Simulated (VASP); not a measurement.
Molecular dynamics, with input and output: MgO (part 1 of 6)

System: MgO (P1, 16 atoms in the cell).
Method: Kohn-Sham DFT of a periodic cell, PBE, VASP PAW PBE potentials, recommended, no spin polarisation (VASP 6.6.1).

The structure derives from an entry of the Crystallography Open Database. It belongs to a series of runs on one base structure; here: dynamics from the last frame of the run before.

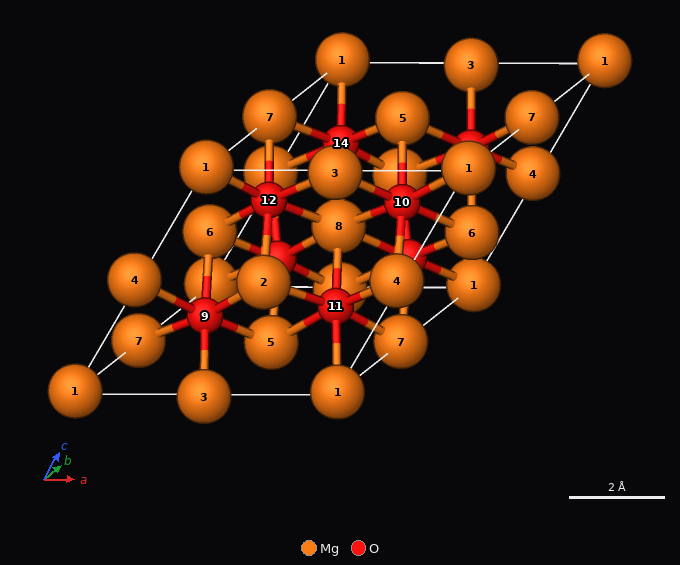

The structure as given in the input (ball-and-stick view of the cell of the calculation, set on other vectors, seen at an oblique angle; atoms are numbered from 1 in the order of the input). Near neighbours in the crystal (not all of them lie inside the picture): Mg has 6 O at 1.86 to 2.09 Å; O has 6 Mg at 1.86 to 2.09 Å.

INCAR
```
SYSTEM = MgO
ALGO = Fast
EDIFF = 1E-5
ENCUT = 520
GGA = PE
IBRION = 0
ISIF = 2
ISMEAR = -1
ISYM = 0
LASPH = .TRUE.
LCHARG = .FALSE.
LREAL = Auto
LWAVE = .FALSE.
MDALGO = 2
NBANDS = 46
NELM = 100
NELMIN = 4
NSW = 40
POTIM = 1.5
PREC = Accurate
RANDOM_SEED = 474748 0 0
SIGMA = 0.05
SMASS = 0
TEBEG = 1920.0
TEEND = 1920.0
```

KPOINTS
```
k-points
0
G
  2 2 2
  0 0 0
```

POSCAR
```
MgO
1.0
    0.0000000000      3.9370000000      3.9370000000
    3.9370000000      0.0000000000      3.9370000000
    3.9370000000      3.9370000000      0.0000000000
Mg O
8 8
Direct
   -0.0028539300     -0.0146291300      0.0142511900
   -0.0000546100      0.0221828000      0.5010489900
   -0.0014124500      0.5050201000     -0.0085513000
    0.0002797600      0.5102733500      0.5091629500
    0.4941749600      0.0078343300     -0.0043633900
    0.4929435700     -0.0034890300      0.4890401700
    0.4918929700      0.5117402100      0.0028197600
    0.5122099500      0.4876824000      0.5053190200
    0.2537223800      0.2593499100      0.2294029600
    0.2508801900      0.2541856100      0.7387147900
    0.2579771000      0.7377237300      0.2717193900
    0.2619726700      0.7561979000      0.7414609500
    0.7475942500      0.2315752600      0.2549844900
    0.7561403000      0.2353213000      0.7581517600
    0.7413562800      0.7352773300      0.2494086000
    0.7498320700      0.7499365200      0.7428987800
```

Machine: 1 thread of Intel Xeon @ 2.50GHz (Skylake/Cascade Lake), 64 GiB of memory available, shared host.

Launch command:
```bash
cat potpaw_PBE.64/Mg/POTCAR potpaw_PBE.64/O/POTCAR > POTCAR
mpirun -np 1 vasp_std > vasp.out
```

OSZICAR
```
N       E                     dE             d eps       ncg     rms          rms(c)
DAV:   1     0.349171639529E+03    0.34917E+03   -0.33356E+04   752   0.131E+03
DAV:   2    -0.834518340567E+02   -0.43262E+03   -0.41792E+03   938   0.294E+02
DAV:   3    -0.103501340110E+03   -0.20050E+02   -0.19976E+02   944   0.639E+01
DAV:   4    -0.103622056101E+03   -0.12072E+00   -0.12063E+00   872   0.569E+00
DAV:   5    -0.103622697304E+03   -0.64120E-03   -0.64108E-03   884   0.418E-01    0.217E+01
RMM:   6    -0.898943579199E+02    0.13728E+02   -0.42738E+01   736   0.270E+01    0.566E+00
RMM:   7    -0.899313769619E+02   -0.37019E-01   -0.28101E+00   736   0.653E+00    0.400E+00
RMM:   8    -0.898887430029E+02    0.42634E-01   -0.27638E-01   736   0.358E+00    0.799E-01
RMM:   9    -0.898736229680E+02    0.15120E-01   -0.24698E-02   736   0.725E-01    0.395E-01
RMM:  10    -0.898733118550E+02    0.31111E-03   -0.36403E-02   736   0.798E-01    0.228E-01
RMM:  11    -0.898724661319E+02    0.84572E-03   -0.32949E-03   736   0.261E-01    0.257E-02
RMM:  12    -0.898725054555E+02   -0.39324E-04   -0.30273E-04   736   0.934E-02    0.133E-02
RMM:  13    -0.898725041450E+02    0.13104E-05   -0.22136E-05   503   0.223E-02
      1 T=  1930. E= -.86130074E+02 F= -.89872504E+02 E0= -.89872504E+02  EK= 0.37424E+01 SP= 0.00E+00 SK= 0.00E+00
       N       E                     dE             d eps       ncg     rms          rms(c)
DAV:   1    -0.898400607626E+02    0.32445E-01   -0.27176E+01   736   0.270E+01    0.724E-01
RMM:   2    -0.898839362567E+02   -0.43875E-01   -0.54548E-01   736   0.376E+00    0.401E-01
RMM:   3    -0.898805537042E+02    0.33826E-02   -0.26802E-02   736   0.947E-01    0.249E-01
RMM:   4    -0.898787253442E+02    0.18284E-02   -0.82231E-03   736   0.447E-01    0.467E-02
RMM:   5    -0.898787376718E+02   -0.12328E-04   -0.45171E-04   736   0.123E-01    0.250E-02
RMM:   6    -0.898787468556E+02   -0.91838E-05   -0.61070E-05   711   0.410E-02
      2 T=  1923. E= -.86149767E+02 F= -.89878747E+02 E0= -.89878747E+02  EK= 0.37285E+01 SP= 0.52E-03 SK= 0.58E-05
       N       E                     dE             d eps       ncg     rms          rms(c)
DAV:   1    -0.897386822048E+02    0.14006E+00   -0.47317E-01   912   0.695E+00    0.188E-01
RMM:   2    -0.897497083587E+02   -0.11026E-01   -0.11274E-01   736   0.169E+00    0.111E-01
RMM:   3    -0.897497677610E+02   -0.59402E-04   -0.47913E-03   736   0.377E-01    0.914E-02
RMM:   4    -0.897496588824E+02    0.10888E-03   -0.85367E-04   736   0.136E-01    0.303E-02
RMM:   5    -0.897496581985E+02    0.68387E-06   -0.82299E-05   672   0.415E-02
      3 T=  1856. E= -.86148802E+02 F= -.89749658E+02 E0= -.89749658E+02  EK= 0.35996E+01 SP= 0.13E-02 SK= 0.14E-05
       N       E                     dE             d eps       ncg     rms          rms(c)
DAV:   1    -0.894935645837E+02    0.25609E+00   -0.44490E-02  1152   0.518E+00    0.847E-02
RMM:   2    -0.894970435940E+02   -0.34790E-02   -0.35294E-02   736   0.102E+00    0.392E-02
RMM:   3    -0.894971268554E+02   -0.83261E-04   -0.14767E-03   736   0.205E-01    0.288E-02
RMM:   4    -0.894971310507E+02   -0.41953E-05   -0.19299E-04   713   0.606E-02    0.184E-02
RMM:   5    -0.894971294360E+02    0.16147E-05   -0.31442E-05   557   0.226E-02
      4 T=  1728. E= -.86147443E+02 F= -.89497129E+02 E0= -.89497129E+02  EK= 0.33504E+01 SP= -.85E-03 SK= 0.12E-03
       N       E                     dE             d eps       ncg     rms          rms(c)
DAV:   1    -0.891407682994E+02    0.35636E+00   -0.41414E-02  1024   0.499E+00    0.871E-02
RMM:   2    -0.891444558894E+02   -0.36876E-02   -0.37450E-02   736   0.103E+00    0.478E-02
RMM:   3    -0.891445447143E+02   -0.88825E-04   -0.16454E-03   736   0.212E-01    0.357E-02
RMM:   4    -0.891445433048E+02    0.14095E-05   -0.24428E-04   724   0.667E-02    0.171E-02
RMM:   5    -0.891445440871E+02   -0.78232E-06   -0.36594E-05   570   0.241E-02
      5 T=  1552. E= -.86145949E+02 F= -.89144544E+02 E0= -.89144544E+02  EK= 0.30089E+01 SP= -.12E-01 SK= 0.17E-02
       N       E                     dE             d eps       ncg     rms          rms(c)
DAV:   1    -0.887215500343E+02    0.42299E+00   -0.37797E-02  1040   0.464E+00    0.854E-02
RMM:   2    -0.887249976681E+02   -0.34476E-02   -0.35244E-02   736   0.984E-01    0.512E-02
RMM:   3    -0.887250805036E+02   -0.82835E-04   -0.16033E-03   736   0.204E-01    0.400E-02
RMM:   4    -0.887250744708E+02    0.60327E-05   -0.23343E-04   716   0.628E-02    0.228E-02
RMM:   5    -0.887250730331E+02    0.14377E-05   -0.39340E-05   555   0.237E-02
      6 T=  1348. E= -.86144392E+02 F= -.88725073E+02 E0= -.88725073E+02  EK= 0.26127E+01 SP= -.41E-01 SK= 0.85E-02
       N       E                     dE             d eps       ncg     rms          rms(c)
DAV:   1    -0.882751542894E+02    0.44992E+00   -0.38772E-02  1032   0.425E+00    0.775E-02
RMM:   2    -0.882781629059E+02   -0.30086E-02   -0.30734E-02   736   0.915E-01    0.515E-02
RMM:   3    -0.882782355678E+02   -0.72662E-04   -0.14182E-03   736   0.189E-01    0.417E-02
RMM:   4    -0.882782240006E+02    0.11567E-04   -0.20634E-04   712   0.587E-02    0.227E-02
RMM:   5    -0.882782221050E+02    0.18956E-05   -0.35092E-05   548   0.226E-02
      7 T=  1136. E= -.86142945E+02 F= -.88278222E+02 E0= -.88278222E+02  EK= 0.22035E+01 SP= -.96E-01 SK= 0.28E-01
       N       E                     dE             d eps       ncg     rms          rms(c)
DAV:   1    -0.878437876106E+02    0.43444E+00   -0.28649E-02   984   0.384E+00    0.721E-02
RMM:   2    -0.878460007095E+02   -0.22131E-02   -0.22773E-02   736   0.809E-01    0.477E-02
RMM:   3    -0.878460374215E+02   -0.36712E-04   -0.95164E-04   736   0.162E-01    0.391E-02
RMM:   4    -0.878460204268E+02    0.16995E-04   -0.14296E-04   708   0.513E-02    0.194E-02
RMM:   5    -0.878460183685E+02    0.20584E-05   -0.23943E-05   531   0.196E-02
      8 T=   940. E= -.86141659E+02 F= -.87846018E+02 E0= -.87846018E+02  EK= 0.18228E+01 SP= -.19E+00 SK= 0.70E-01
       N       E                     dE             d eps       ncg     rms          rms(c)
DAV:   1    -0.874667350813E+02    0.37929E+00   -0.21237E-02  1032   0.343E+00    0.620E-02
RMM:   2    -0.874685451792E+02   -0.18101E-02   -0.18556E-02   736   0.706E-01    0.399E-02
RMM:   3    -0.874685958399E+02   -0.50661E-04   -0.92746E-04   736   0.149E-01    0.324E-02
RMM:   4    -0.874685888671E+02    0.69729E-05   -0.14645E-04   687   0.468E-02    0.163E-02
RMM:   5    -0.874685881170E+02    0.75001E-06   -0.26192E-05   514   0.185E-02
      9 T=   778. E= -.86140460E+02 F= -.87468588E+02 E0= -.87468588E+02  EK= 0.15088E+01 SP= -.33E+00 SK= 0.15E+00
       N       E                     dE             d eps       ncg     rms          rms(c)
DAV:   1    -0.871788066849E+02    0.28978E+00   -0.18312E-02  1032   0.315E+00    0.491E-02
RMM:   2    -0.871800308259E+02   -0.12241E-02   -0.12531E-02   736   0.600E-01    0.314E-02
RMM:   3    -0.871800583926E+02   -0.27567E-04   -0.54053E-04   736   0.123E-01    0.258E-02
RMM:   4    -0.871800512279E+02    0.71647E-05   -0.75509E-05   653   0.372E-02
     10 T=   667. E= -.86139379E+02 F= -.87180051E+02 E0= -.87180051E+02  EK= 0.12937E+01 SP= -.52E+00 SK= 0.27E+00
       N       E                     dE             d eps       ncg     rms          rms(c)
DAV:   1    -0.870038221360E+02    0.17624E+00   -0.12569E-02  1032   0.307E+00    0.362E-02
RMM:   2    -0.870047854968E+02   -0.96336E-03   -0.98271E-03   736   0.533E-01    0.334E-02
RMM:   3    -0.870048089921E+02   -0.23495E-04   -0.43624E-04   734   0.110E-01    0.282E-02
RMM:   4    -0.870047976685E+02    0.11324E-04   -0.67557E-05   638   0.343E-02    0.146E-02
RMM:   5    -0.870047946885E+02    0.29800E-05   -0.18512E-05   509   0.172E-02
     11 T=   621. E= -.86138384E+02 F= -.87004795E+02 E0= -.87004795E+02  EK= 0.12034E+01 SP= -.77E+00 SK= 0.44E+00
       N       E                     dE             d eps       ncg     rms          rms(c)
DAV:   1    -0.869530288871E+02    0.51769E-01   -0.95067E-03  1068   0.325E+00    0.566E-02
RMM:   2    -0.869540113992E+02   -0.98251E-03   -0.10350E-02   736   0.544E-01    0.250E-02
RMM:   3    -0.869540384177E+02   -0.27019E-04   -0.43729E-04   734   0.113E-01    0.183E-02
RMM:   4    -0.869540363891E+02    0.20286E-05   -0.59414E-05   623   0.337E-02
     12 T=   648. E= -.86137493E+02 F= -.86954036E+02 E0= -.86954036E+02  EK= 0.12562E+01 SP= -.11E+01 SK= 0.65E+00
       N       E                     dE             d eps       ncg     rms          rms(c)
DAV:   1    -0.870216226200E+02   -0.67584E-01   -0.10978E-02  1044   0.369E+00    0.499E-02
RMM:   2    -0.870229713849E+02   -0.13488E-02   -0.13904E-02   736   0.636E-01    0.421E-02
RMM:   3    -0.870230012903E+02   -0.29905E-04   -0.61933E-04   734   0.126E-01    0.363E-02
RMM:   4    -0.870229848345E+02    0.16456E-04   -0.94057E-05   666   0.395E-02    0.200E-02
RMM:   5    -0.870229810570E+02    0.37775E-05   -0.34889E-05   574   0.239E-02
     13 T=   754. E= -.86136957E+02 F= -.87022981E+02 E0= -.87022981E+02  EK= 0.14611E+01 SP= -.15E+01 SK= 0.89E+00
       N       E                     dE             d eps       ncg     rms          rms(c)
DAV:   1    -0.871872025874E+02   -0.16422E+00   -0.21294E-02  1070   0.430E+00    0.762E-02
RMM:   2    -0.871892546539E+02   -0.20521E-02   -0.21346E-02   736   0.784E-01    0.498E-02
RMM:   3    -0.871892950583E+02   -0.40404E-04   -0.92509E-04   735   0.156E-01    0.422E-02
RMM:   4    -0.871892748327E+02    0.20226E-04   -0.13463E-04   702   0.485E-02    0.214E-02
RMM:   5    -0.871892719207E+02    0.29119E-05   -0.31229E-05   555   0.224E-02
     14 T=   936. E= -.86137076E+02 F= -.87189272E+02 E0= -.87189272E+02  EK= 0.18150E+01 SP= -.19E+01 SK= 0.11E+01
       N       E                     dE             d eps       ncg     rms          rms(c)
DAV:   1    -0.874104339360E+02   -0.22116E+00   -0.30995E-02  1004   0.498E+00    0.855E-02
RMM:   2    -0.874135459576E+02   -0.31120E-02   -0.32243E-02   736   0.956E-01    0.610E-02
RMM:   3    -0.874136281586E+02   -0.82201E-04   -0.15516E-03   736   0.191E-01    0.522E-02
RMM:   4    -0.874136066052E+02    0.21553E-04   -0.22693E-04   717   0.593E-02    0.309E-02
RMM:   5    -0.874136006443E+02    0.59608E-05   -0.59659E-05   614   0.302E-02
     15 T=  1187. E= -.86138208E+02 F= -.87413601E+02 E0= -.87413601E+02  EK= 0.23008E+01 SP= -.24E+01 SK= 0.13E+01
       N       E                     dE             d eps       ncg     rms          rms(c)
DAV:   1    -0.876386848486E+02   -0.22508E+00   -0.52521E-02  1020   0.570E+00    0.101E-01
RMM:   2    -0.876435382703E+02   -0.48534E-02   -0.49921E-02   736   0.115E+00    0.753E-02
RMM:   3    -0.876436991586E+02   -0.16089E-03   -0.27125E-03   736   0.237E-01    0.638E-02
RMM:   4    -0.876436759865E+02    0.23172E-04   -0.42374E-04   729   0.764E-02    0.368E-02
RMM:   5    -0.876436707153E+02    0.52711E-05   -0.10368E-04   656   0.382E-02    0.199E-02
RMM:   6    -0.876436715572E+02   -0.84187E-06   -0.19129E-05   512   0.154E-02
     16 T=  1488. E= -.86140814E+02 F= -.87643672E+02 E0= -.87643672E+02  EK= 0.28845E+01 SP= -.29E+01 SK= 0.15E+01
       N       E                     dE             d eps       ncg     rms          rms(c)
DAV:   1    -0.878141544084E+02   -0.17048E+00   -0.77539E-02  1000   0.636E+00    0.135E-01
RMM:   2    -0.878201412229E+02   -0.59868E-02   -0.62157E-02   736   0.132E+00    0.721E-02
RMM:   3    -0.878202905275E+02   -0.14930E-03   -0.28337E-03   736   0.263E-01    0.582E-02
RMM:   4    -0.878202673767E+02    0.23151E-04   -0.40347E-04   731   0.824E-02    0.288E-02
RMM:   5    -0.878202664933E+02    0.88333E-06   -0.75491E-05   628   0.347E-02
     17 T=  1813. E= -.86145132E+02 F= -.87820266E+02 E0= -.87820266E+02  EK= 0.35154E+01 SP= -.34E+01 SK= 0.16E+01
       N       E                     dE             d eps       ncg     rms          rms(c)
DAV:   1    -0.878752206941E+02   -0.54953E-01   -0.99239E-02  1008   0.696E+00    0.119E-01
RMM:   2    -0.878844667296E+02   -0.92460E-02   -0.93364E-02   736   0.152E+00    0.845E-02
RMM:   3    -0.878847789863E+02   -0.31226E-03   -0.48321E-03   736   0.321E-01    0.697E-02
RMM:   4    -0.878847807585E+02   -0.17722E-05   -0.72703E-04   736   0.101E-01    0.411E-02
RMM:   5    -0.878847800608E+02    0.69777E-06   -0.13478E-04   676   0.433E-02    0.253E-02
RMM:   6    -0.878847798835E+02    0.17723E-06   -0.34370E-05   534   0.212E-02
     18 T=  2129. E= -.86151058E+02 F= -.87884780E+02 E0= -.87884780E+02  EK= 0.41284E+01 SP= -.39E+01 SK= 0.16E+01
       N       E                     dE             d eps       ncg     rms          rms(c)
DAV:   1    -0.877760549640E+02    0.10873E+00   -0.16227E-01  1000   0.745E+00    0.175E-01
RMM:   2    -0.877878233661E+02   -0.11768E-01   -0.11980E-01   736   0.175E+00    0.728E-02
RMM:   3    -0.877882374096E+02   -0.41404E-03   -0.63749E-03   736   0.373E-01    0.530E-02
RMM:   4    -0.877882868992E+02   -0.49490E-04   -0.93234E-04   735   0.117E-01    0.301E-02
RMM:   5    -0.877882971766E+02   -0.10277E-04   -0.16025E-04   656   0.445E-02    0.213E-02
RMM:   6    -0.877882985538E+02   -0.13773E-05   -0.41162E-05   541   0.208E-02
     19 T=  2399. E= -.86157653E+02 F= -.87788299E+02 E0= -.87788299E+02  EK= 0.46514E+01 SP= -.45E+01 SK= 0.15E+01
       N       E                     dE             d eps       ncg     rms          rms(c)
DAV:   1    -0.874898293924E+02    0.29847E+00   -0.24074E-01   946   0.789E+00    0.186E-01
RMM:   2    -0.875039970138E+02   -0.14168E-01   -0.14327E-01   736   0.196E+00    0.816E-02
RMM:   3    -0.875043639705E+02   -0.36696E-03   -0.66566E-03   736   0.412E-01    0.627E-02
RMM:   4    -0.875044069332E+02   -0.42963E-04   -0.91530E-04   736   0.125E-01    0.387E-02
RMM:   5    -0.875044136180E+02   -0.66847E-05   -0.14396E-04   663   0.464E-02    0.287E-02
RMM:   6    -0.875044117474E+02    0.18706E-05   -0.48306E-05   597   0.248E-02
     20 T=  2590. E= -.86162866E+02 F= -.87504412E+02 E0= -.87504412E+02  EK= 0.50226E+01 SP= -.50E+01 SK= 0.13E+01
       N       E                     dE             d eps       ncg     rms          rms(c)
DAV:   1    -0.870304745741E+02    0.47394E+00   -0.24558E-01   968   0.814E+00    0.225E-01
RMM:   2    -0.870462740397E+02   -0.15799E-01   -0.16056E-01   736   0.211E+00    0.918E-02
RMM:   3    -0.870465271981E+02   -0.25316E-03   -0.67666E-03   736   0.432E-01    0.690E-02
RMM:   4    -0.870465526563E+02   -0.25458E-04   -0.89414E-04   736   0.132E-01    0.390E-02
RMM:   5    -0.870465593371E+02   -0.66808E-05   -0.12740E-04   664   0.459E-02    0.313E-02
RMM:   6    -0.870465558777E+02    0.34594E-05   -0.44746E-05   600   0.246E-02
     21 T=  2691. E= -.86164236E+02 F= -.87046556E+02 E0= -.87046556E+02  EK= 0.52168E+01 SP= -.54E+01 SK= 0.11E+01
       N       E                     dE             d eps       ncg     rms          rms(c)
DAV:   1    -0.864659239374E+02    0.58064E+00   -0.28990E-01   968   0.826E+00    0.243E-01
RMM:   2    -0.864830577042E+02   -0.17134E-01   -0.17513E-01   736   0.220E+00    0.106E-01
RMM:   3    -0.864832685721E+02   -0.21087E-03   -0.74112E-03   736   0.454E-01    0.802E-02
RMM:   4    -0.864832708278E+02   -0.22557E-05   -0.10519E-03   736   0.143E-01    0.395E-02
RMM:   5    -0.864832785156E+02   -0.76878E-05   -0.14171E-04   670   0.481E-02    0.323E-02
RMM:   6    -0.864832737045E+02    0.48111E-05   -0.52379E-05   617   0.265E-02
     22 T=  2719. E= -.86160885E+02 F= -.86483274E+02 E0= -.86483274E+02  EK= 0.52714E+01 SP= -.59E+01 SK= 0.92E+00
       N       E                     dE             d eps       ncg     rms          rms(c)
DAV:   1    -0.859138681551E+02    0.56941E+00   -0.31965E-01   930   0.809E+00    0.246E-01
RMM:   2    -0.859300738095E+02   -0.16206E-01   -0.16591E-01   736   0.218E+00    0.108E-01
RMM:   3    -0.859302091604E+02   -0.13535E-03   -0.65707E-03   736   0.440E-01    0.814E-02
RMM:   4    -0.859301847837E+02    0.24377E-04   -0.89309E-04   736   0.139E-01    0.370E-02
RMM:   5    -0.859301894781E+02   -0.46944E-05   -0.10472E-04   665   0.437E-02    0.303E-02
RMM:   6    -0.859301846117E+02    0.48664E-05   -0.40323E-05   583   0.240E-02
     23 T=  2725. E= -.86155368E+02 F= -.85930185E+02 E0= -.85930185E+02  EK= 0.52842E+01 SP= -.63E+01 SK= 0.76E+00
       N       E                     dE             d eps       ncg     rms          rms(c)
DAV:   1    -0.854896249468E+02    0.44056E+00   -0.24665E-01   960   0.766E+00    0.221E-01
RMM:   2    -0.855035387991E+02   -0.13914E-01   -0.14211E-01   736   0.205E+00    0.989E-02
```

Time and hardware: the PBE dynamics run behind this (16 atoms in its input) took 26 min of wall time on one MPI rank of Intel Xeon Platinum 8259CL (Skylake/Cascade Lake). The machine was shared with other jobs, which can slow a run.
